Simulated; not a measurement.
# HfPbO3 (Pm-3m): following an unstable mode, part 3 of 3

Aim: this structure of HfPbO3 (Pm-3m) is to be tested for unstable modes, and one is followed downhill.

DFT PBEsol, scalar-relativistic, plane waves, PAW; PAW set soft_1.

So far. Step 5 (Energy along the mode, all amplitudes (two of the runs …): The lowest of the steps tried is at 0.32 Å, 19.3 meV/atom below the parent; the bottom of the well need not coincide with a step. Step 7 (The new phase in its own primitive cell): The largest force component left is 0.96 meV/Å and the pressure is -0.001 GPa, within the tolerances set. The cell now holds 14.20 Å³/atom.

## (8) Modes of the new phase, k-mesh 6×6×6

A relaxed structure may still be a saddle point, so its zone-centre modes are computed. The response to a homogeneous field gives the Born charges and the dielectric tensor, and its change with displacement the Raman tensors.

input.yaml reads:

```yaml
crystal:
  lattice:
    - [4.1044651508, 0.0, 0.0]
    - [0.0, 2.9122874443, 2.9703144085]
    - [0.0, -2.9122874443, 2.9703144085]
  atoms:
    - { symbol: Hf, position: [0.5, 0.4856427006, 0.4856427006] }
    - { symbol: Pb, position: [0.0, 0.0413577533, 0.0413577533] }
    - { symbol: O, position: [0.0, 0.4418043936, 0.4418043936] }
    - { symbol: O, position: [0.5, 0.9679320725, 0.4381246655] }
    - { symbol: O, position: [0.5, 0.4381246655, 0.9679320725] }
kpoints:
  mp_grid: { grid: [6, 6, 6] }
hamiltonian:
  xc: pbesol
  pseudopotentials: { kind: paw, paw: { folder: soft_1 }, xc_functional: pbe }
scf:
  occupations: { method: fixed }
output:
  eigenvalues: true
phonons:
  method: dfpt
  dielectric: true
  rigid_motions: translations
  raman: true
```

Started as:

```console
> dft run input.yaml --threads 4 --pin off --max-ram 10240MiB --backend cpu --events-out ev --progress --plain --runs-dir out
```

Numbers of over 12 decimals in the logs are rounded to 6 here.

What it wrote:

```text
[...]
Crystal: 5 atoms, lattice volume = 71.011 Å³
Basis set: ecut = 420 eV, 1361 PW (Γ), exchange–correlation on 60×60×60 points (8 copies of the dense FFT grid, shifted against one another)
Bands: 35, of which v1, the nominal top of the filled ones, is band 29 counted from 1 (28 counted from 0)
Symmetry: 4 space group operations
k-points: 112 of 216 (irreducible under 1 space group operation, time reversal used)
[...]
SCF iter   1: F=—  HF=-29046.876349 eV  |F-HF|=—  |Δ(HF+E_count)|=         —  Δρ=9.15e-2  dr2=8.91e0  ethr=3.10e-3  ⟨swp⟩=4.8  Hψ=12488  notcnv=0  defer=373
[...]
SCF iter  13: F=-29043.638280 eV  HF=-29043.638280 eV  |F-HF|=1.82e-11  |Δ(HF+E_count)|=  4.00e-11  Δρ=2.91e-7  dr2=9.12e-11  ethr=1.00e-12  ⟨swp⟩=12.8  Hψ=28580  notcnv=0
SCF 1 converged in 13 iterations: F = -29043.638280 eV  dr2 = 9.12e-11
[...]
NSCF: frozen V_eff on 2 k-points
[...]
Bands: 30, of which v1, the nominal top of the filled ones, is band 29 counted from 1 (28 counted from 0)
k-points: 150
[...]
Eigensolver: Dense (150 Hₖ)
SCF iter   1: F=—  HF=-29043.617045 eV  |F-HF|=—  |Δ(HF+E_count)|=         —  Δρ=3.41e-4  dr2=1.46e-5  ethr=1.00e-1
[...]
SCF iter   8: F=-29043.617044 eV  HF=-29043.617044 eV  |F-HF|=4.00e-11  |Δ(HF+E_count)|=  1.46e-11  Δρ=2.95e-7  dr2=5.69e-11  ethr=1.00e-12
SCF 1 converged in 8 iterations: F = -29043.617044 eV  dr2 = 5.69e-11
[...]
WARN: field response: ε∞ stands inside a basis, on 10×10×10 points; the force constants stand on the 6×6×6 k-mesh, whose period is 12.57 times the interband length at k = (-0.5000, 0.0000, 0.0000), direct gap 3.046 eV, under 14: take them and everything formed from them as unconverged, and compare with a denser kpoints.mp_grid
SCF converged after 13 iterations
Free energy (F): -29043.638280 eV
[...]
Internal energy: -29043.638280 eV  (E = F + TS)
E sigma→0 (E₀):  -29043.638280 eV
Fermi energy:    10.914207 eV
[...]
--- Band table (eV; the first three rows and the last of 112) ---
  k-point 0: bands = [... 25 lower, 9.6237, 9.7658, 9.8523, 10.2371, 14.8326, 15.2190, 15.3905, 16.4865, ... 2 higher]
  k-point 1: bands = [... 25 lower, 9.5008, 9.7403, 9.7711, 10.1163, 14.9868, 15.5530, 15.5598, 15.8713, ... 2 higher]
  k-point 2: bands = [... 25 lower, 9.2677, 9.7943, 9.9963, 10.2147, 14.3191, 15.0892, 16.1763, 16.2813, ... 2 higher]
  k-point 111: bands = [... 25 lower, 7.3307, 10.3581, 10.4759, 10.6826, 16.8702, 17.0331, 17.1118, 18.1150, ... 2 higher]
[...]
k mesh reduced under 1 symmetry operation, with k and −k counted as one. Each operation leaves every solved perturbation unchanged. A smaller set is not considered because the run solves the response to a homogeneous field
  ASR residual: 9.740e-5 → 0.000e0 eV/Å²; symmetrization residual: 2.989e-5 eV/Å²
  ASR residual per site (eV/Å²): 6.98e-5 9.74e-5 6.16e-5 5.17e-5 5.17e-5
[...]
ε∞ (high-frequency dielectric tensor):
        6.205001     0.000000    -0.000000
        0.000000     6.028799     0.000000
       -0.000000     0.000000     5.780661
[...]
Born effective charges Z* (e; rows j = field, columns β = displacement):
    site 0:
         5.46386    0.00000   -0.00000
         0.00000    5.76726    0.00000
         0.00000    0.00000    5.45062
    site 1:
         3.94422   -0.00000    0.00000
        -0.00000    3.28808    0.00000
        -0.00000    0.00000    3.17649
    site 2:
        -4.40420   -0.00000    0.00000
        -0.00000   -2.03702   -0.00000
         0.00000   -0.00000   -2.54394
    site 3:
        -2.50194    0.00000   -0.00000
         0.00000   -3.50916   -1.13535
        -0.00000   -1.16240   -3.04159
    site 4:
        -2.50194    0.00000    0.00000
         0.00000   -3.50916    1.13535
         0.00000    1.16240   -3.04159
  Z* charge neutrality: 2.307e-3 e pre-enforcement
[...]
optical modes at Γ without the LO–TO term, one row a degenerate level:
      ω (cm⁻¹)  modes    IR ((D/Å)²/amu)  static Raman (Å⁴/amu)  depolarisation
        -61.89      1            14.5844                 2.1446           0.750
         65.68      1             6.7354                 3.5276           0.750
        115.97      1             0.4400                31.8491           0.014
        172.80      1            19.4382                 4.3720           0.750
        177.69      1             9.9406                 3.3055           0.750
        196.16      1            13.7276                 1.1517           0.750
        199.67      1             0.0000                18.3927           0.750
        238.00      1            23.7978                81.5875           0.059
        287.06      1             7.0465                50.3002           0.139
        522.39      1            20.3151                 7.6119           0.750
        557.10      1            17.5923                39.7487           0.750
        565.05      1            13.5892                85.3687           0.241
  optical modes at Γ + LO–TO along q̂ = [1.0000, 0.0000, 0.0000]:
      ω (cm⁻¹)  modes    IR ((D/Å)²/amu)  static Raman (Å⁴/amu)  depolarisation
         65.68      1             6.7354                 3.5276           0.750
         92.50      1             0.3091                 0.1190           0.750
        115.97      1             0.4400                31.8491           0.014
        177.69      1             9.9406                 3.3055           0.750
        196.16      1            13.7276                 1.1517           0.750
        199.67      1             0.0000                18.3927           0.750
        238.00      1            23.7978                81.5875           0.059
        287.06      1             7.0465                50.3002           0.139
        360.12      1            12.9025                 1.5415           0.750
        522.39      1            20.3151                 7.6119           0.750
        565.05      1            13.5892                85.3687           0.241
        669.32      1            38.4032                25.1780           0.750
  optical modes at Γ + LO–TO along q̂ = [0.0000, 1.0000, 0.0000]:
      ω (cm⁻¹)  modes    IR ((D/Å)²/amu)  static Raman (Å⁴/amu)  depolarisation
        -61.89      1            14.5844                 2.1446           0.750
         99.28      1             0.1565                 2.2231           0.750
        115.97      1             0.4400                31.8491           0.014
        172.80      1            19.4382                 4.3720           0.750
        185.59      1             0.0196                 4.8264           0.750
        199.67      1             0.0000                18.3927           0.750
        238.00      1            23.7978                81.5875           0.059
        287.06      1             7.0465                50.3002           0.139
        348.09      1             8.7168                 1.9232           0.750
        557.10      1            17.5923                39.7487           0.750
        565.05      1            13.5892                85.3687           0.241
        659.15      1            41.8258                11.8249           0.750
  optical modes at Γ + LO–TO along q̂ = [0.0000, 0.0000, 1.0000]:
      ω (cm⁻¹)  modes    IR ((D/Å)²/amu)  static Raman (Å⁴/amu)  depolarisation
        -61.89      1            14.5844                 2.1446           0.750
         65.68      1             6.7354                 3.5276           0.750
        118.07      1             0.0201                21.2653           0.020
        172.80      1            19.4382                 4.3720           0.750
        177.69      1             9.9406                 3.3055           0.750
        196.16      1            13.7276                 1.1517           0.750
        199.67      1             0.0000                18.3927           0.750
        274.78      1             0.1721                21.4432           0.728
        415.83      1            11.3196                26.1623           0.073
        522.39      1            20.3151                 7.6119           0.750
        557.10      1            17.5923                39.7487           0.750
        665.27      1            33.3616                86.3159           0.170
```

It took 16 min on 4 threads of Arm Neoverse V1, shared host; peak memory 2.9 GiB.

Numbers from this step:

```
sum-rule residual before enforcement                    : 9.74e-5 eV/Å²
miss of the charge sum rule                             : 0.002307 e
estimated error of the dielectric tensor                : 0.01721
estimated error of the Born charges                     : 0.02787 e
point group                                             : mm2
highest optical mode at the zone centre (no LO-TO term) : 565.0 cm⁻¹
lowest optical zone-centre mode                         : -61.89 cm⁻¹
mean high-frequency dielectric constant                 : 6.005
largest Born charge (third of the trace)                : 5.561 e
top of the zone-centre spectrum with the field          : 669.3 cm⁻¹
```

Without the LO-TO term. Patterns of degenerate modes are one choice out of their space. The modes at Γ (shares of kinetic energy by element, %) (negative means imaginary):

```csv
mode,frequency (cm⁻¹),symmetry,Hf %,Pb %,O %
1,-61.9,B1,15,44,41
2,0.0,acoustic,41,48,11
3,0.0,acoustic,41,48,11
4,0.0,acoustic,41,48,11
5,65.7,B2,25,50,25
6,116.0,A1,44,51,5
7,172.8,B1,41,8,50
8,177.7,B2,17,2,81
9,196.2,B2,14,1,85
10,199.7,A2,0,0,100
11,238.0,A1,12,0,87
12,287.1,A1,1,1,98
13,522.4,B2,2,0,98
14,557.1,B1,2,0,98
15,565.0,A1,2,0,98
```

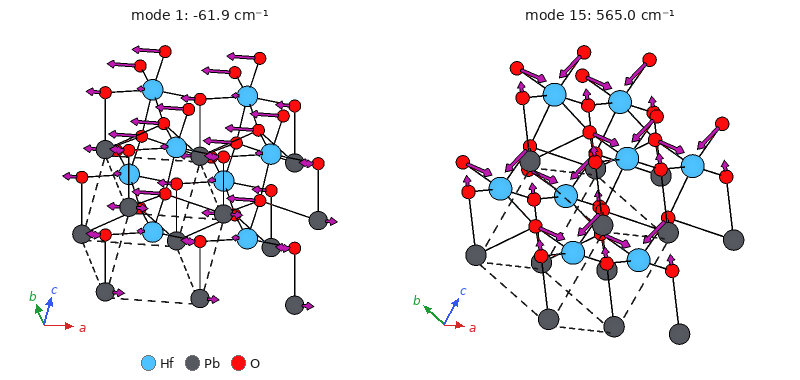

Displacement patterns of modes 1 and 15 at Γ; arrows are exaggerated. 2×2×2 cells are drawn. Some periodic images of atoms are drawn too.

Optical modes at the zone centre, without and with the macroscopic field of the longitudinal modes; each column is sorted by frequency, so a row need not hold one and the same mode. Modes with and without the field, by row:

| rank among optical modes | no field (cm⁻¹) | q along (1, 0, 0) (cm⁻¹) | q along (0, 1, 0) (cm⁻¹) | q along (0, 0, 1) (cm⁻¹) |
| --- | --- | --- | --- | --- |
| 1 | -61.9 | 65.7 | -61.9 | -61.9 |
| 2 | 65.7 | 92.5 | 99.3 | 65.7 |
| 3 | 116 | 116 | 116 | 118.1 |
| 4 | 172.8 | 177.7 | 172.8 | 172.8 |
| 5 | 177.7 | 196.2 | 185.6 | 177.7 |
| 6 | 196.2 | 199.7 | 199.7 | 196.2 |
| 7 | 199.7 | 238 | 238 | 199.7 |
| 8 | 238 | 287.1 | 287.1 | 274.8 |
| 9 | 287.1 | 360.1 | 348.1 | 415.8 |
| 10 | 522.4 | 522.4 | 557.1 | 522.4 |
| 11 | 557.1 | 565 | 565 | 557.1 |
| 12 | 565 | 669.3 | 659.1 | 665.3 |

Born charge (rows field, columns displacement) (e), principal values of the symmetric part by kind of site:

```csv
atom,atoms with these values,low,middle,high,mean
Hf1,1,5.45,5.46,5.77,5.56
Pb2,1,3.18,3.29,3.94,3.47
O3,1,-4.40,-2.54,-2.04,-3.00
O4,2,-4.45,-2.50,-2.10,-3.02
```

In full for O3:

```
-4.40  0.00  0.00
 0.00 -2.04  0.00
 0.00  0.00 -2.54
```

High-frequency dielectric tensor:

```
6.21 0.00 0.00
0.00 6.03 0.00
0.00 0.00 5.78
```

Transverse modes; imaginary modes are left out. Lines of the infrared spectrum (strongest = 100):

| position (cm⁻¹) | label | relative intensity |
| --- | --- | --- |
| 66 | B2 | 28 |
| 116 | A1 | 1.8 |
| 173 | B1 | 82 |
| 178 | B2 | 42 |
| 196 | B2 | 58 |
| 200 | A2 | 0.0 |
| 238 | A1 | 100 |
| 287 | A1 | 30 |
| 522 | B2 | 85 |
| 557 | B1 | 74 |
| 565 | A1 | 57 |

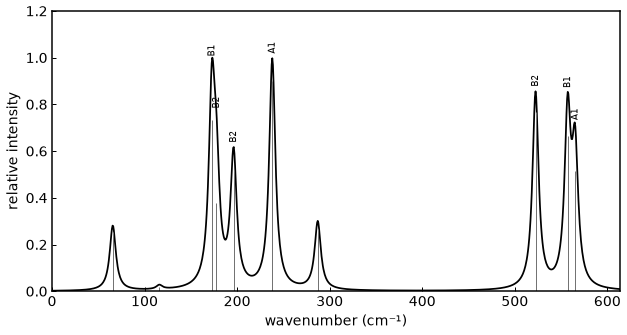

The infrared spectrum, broadened with Lorentzians of width 8 cm⁻¹; bars mark the lines.

Activity x (w_L - w)^4 (n + 1)/w, 532 nm, 300 K; imaginary modes are left out; modes without the macroscopic field alone. Raman lines, with heights relative to the strongest:

```csv
position (cm⁻¹),label,relative intensity
66,B2,31
116,A1,100
173,B1,6.9
178,B2,5.0
196,B2,1.5
200,A2,23
238,A1,76
287,A1,35
522,B2,2.3
557,B1,11
565,A1,23
```

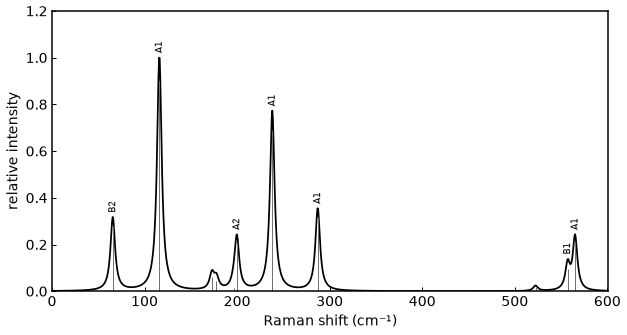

The Raman spectrum, broadened with Lorentzians of width 6 cm⁻¹; bars mark the lines.

Before it was imposed, the acoustic sum rule was missed by 9.7e-5 eV/Å² and the charge sum rule by 0.0023 e. Small misses are needed for a sound result but don't prove that mesh and cutoff are converged. The lowest optical mode is imaginary, 61.9i cm⁻¹, so the energy falls along it.

The log warns of the k mesh: “the force constants stand on the 6×6×6 k-mesh, whose period is 12.57 times the interband length at k = (-0.5000, 0.0000, 0.0000), direct gap 3.046 eV, under 14: take them and everything formed from them as unconverged”.

## (9) The phases reached

The phases reached along the modes that were followed are set side by side.

Energies are those of the first relaxation, on the mesh of the frozen mode; space group, volume and gap are those of the last relaxation. Phases, by row:

| mode frozen in | space group | energy from parent (meV/atom) | volume (Å³/atom) | gap on mesh (eV) | lowest zone-centre optical mode (cm⁻¹) | largest shift (Å) |
| --- | --- | --- | --- | --- | --- | --- |
| parent | Pm-3m | 0 | 13.98 | 2.38 | – | – |
| q = (0, 0, 0), 119i cm⁻¹ | P4mm | -28.35 | 14.15 | 2.163 | -55.5 | 0.364 |
| q = (0, 0, 0), 119i cm⁻¹ | R3m | -37.5 | 14.25 | 2.976 | 72 | 0.418 |
| q = (0, 0, 0), 119i cm⁻¹ | Amm2 | -33.45 | 14.2 | 2.59 | -61.9 | 0.394 |

## (10) Results

```yaml
unstable_mode_of_the_parent: q = (0, 0, 0), 119i cm⁻¹
depth_at_the_lowest_point_sampled: 19.3 meV/atom
largest_atomic_shift_at_that_point: 0.32 Å
space_group_reached_within_0p01_a: Amm2
energy_gained_over_the_parent_first_relaxation_on_the_mesh_of_the_frozen_mode: 33.5 meV/atom
volume_per_atom_phase_reached: 14.2 Å³
gap_on_the_k_mesh_phase_reached: 2.59 eV
lowest_optical_zone_centre_mode_phase_reached: -61.9 cm⁻¹
highest_optical_mode_at_the_zone_centre_no_lo_to_term_phase_reached: 565 cm⁻¹
```

**Reading.** Along this mode the structure falls into Amm2, 33.5 meV/atom below the parent. At the parent's cell the well is 19.34 meV/atom deep on the steps tried, with its lowest point at a shift of 0.32 Å. Relaxing atoms and cell changes the gain by +14.11 meV/atom against the lowest step (energies at zero smearing). The new phase still has an imaginary mode at the zone centre of its cell, so it is a saddle point on the way to a lower structure. Of the 3 patterns followed to their end from this parent, this one ends 4.05 meV/atom above the lowest, R3m. Each path keeps the symmetry of its pattern, so a lower phase may lie along a pattern not tried. With the field response the log warns that the k mesh is coarse for the force constants too, so the frequencies may not be converged. Spin-orbit coupling is left out, which can matter for the heavy elements here. The PAW files were made for PBE and serve the other functionals too.

[Logs are printed without paths, hosts, clocks, repeated set-up lines and the standing remarks that a program may print on its own settings, such as how far it seeks lower states.]

[Hosts, paths, dates, database ids (printed as entryN), source tags and the programs' standing remarks are cut or masked in the printed files.]
